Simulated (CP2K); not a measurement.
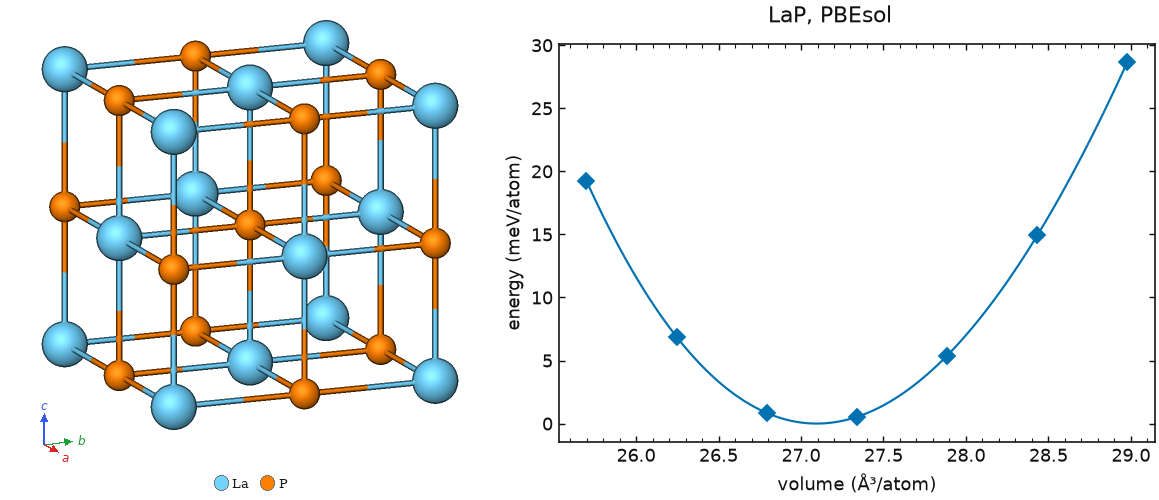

The picture above shows the energy against volume for LaP, space group Fm-3m (No. 225). The conventional cell is drawn beside the plot.

Cell as given: a = 4.260 Å, b = 4.260 Å, c = 4.260 Å, α = 60.00°, β = 60.00°, γ = 60.00°; 2 atoms.

Calculation (CP2K 2026.2): DFT in Gaussian orbitals with a plane-wave density, no spin polarisation; energies at scaled volumes of the given cell, shape and fractions fixed, counted from the fit's minimum, third-order Birch-Murnaghan fit. Level: PBEsol.

```json
{"setting": "k mesh", "value": "8×8×8"}
{"setting": "occupations", "value": "Fermi–Dirac"}
{"setting": "smearing width", "value": "0.1 eV"}
{"setting": "potentials", "value": "GTH PBE with UZH DZVP basis"}
{"setting": "density cutoff", "value": "6123 eV"}
{"setting": "program settings", "value": "ngrids 4, basis sets La DZVP-MOLOPT-SR-GTH-q11, basis sets P DZVP-MOLOPT-PBE-GTH-q5, cutoff ry 450 Ry, rel cutoff ry 60 Ry"}
```

What equilibrium volume and bulk modulus follow from the curve?

A third-order Birch–Murnaghan fit gives V0 = 27.09 Å³/atom, B0 = 78.5 GPa and B′ = 4.0.

The computed values:

| volume (Å³/atom) | energy (meV/atom) |
| --- | --- |
| 25.70 | 19.26 |
| 26.25 | 6.88 |
| 26.79 | 0.85 |
| 27.34 | 0.53 |
| 27.89 | 5.39 |
| 28.43 | 14.93 |
| 28.98 | 28.69 |

The PBEsol equation of state behind this (2 atoms in its input) took 5.1 min of wall time on 2 threads of Arm Neoverse V1. The host was shared with other jobs, which can slow a run.
